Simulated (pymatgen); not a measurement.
# X-ray and neutron powder patterns of Zn₂BiPO₆

Zn₂BiPO₆, orthorhombic, space group Pnma (No. 62), with a = 12.144 Å, b = 5.340 Å and c = 7.922 Å (computed by DFT). Both patterns were computed from this one structure by kinematic theory, for X-rays of 0.5 Å and neutrons of 2.41 Å (nuclear scattering alone). The axis Q = 4π sin θ/λ doesn’t depend on the wavelength, so lines of the same planes stand at the same place.

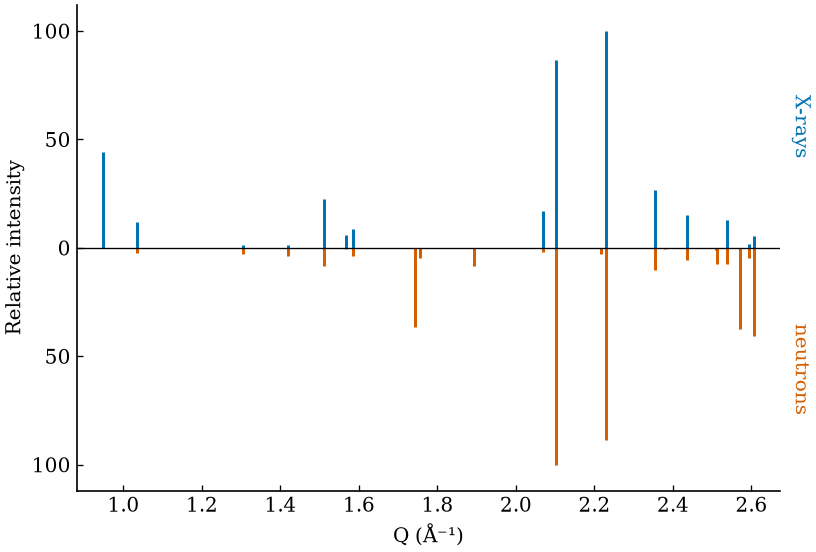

In the range that both cover, (212) (d = 2.818 Å) is the strongest line with X-rays and (311) (d = 2.988 Å) with neutrons. (402) goes from 6 % with X-rays to 41 % with neutrons. X-rays scatter from electrons, so Bi with 83 of them outweighs O with 8, and the atoms' scattering falls off towards high Q. Neutrons scatter from nuclei, without such a fall-off, and with scattering lengths that have nothing to do with the number of electrons: 8.5 fm for Bi, 5.7 fm for Zn, 5.1 fm for P and 5.8 fm for O. Both patterns are scaled to their strongest line in the range shown, and some weak lines are left out. The run says nothing on whether this crystal structure is the stable one.

Run times and hardware (pymatgen, Zn2BiPO6), all on 1 thread of Arm Neoverse N1, shared host:

| run | wall time |
| --- | --- |
| X-ray powder pattern | 3 s |
| neutron powder pattern | 3.2 s |
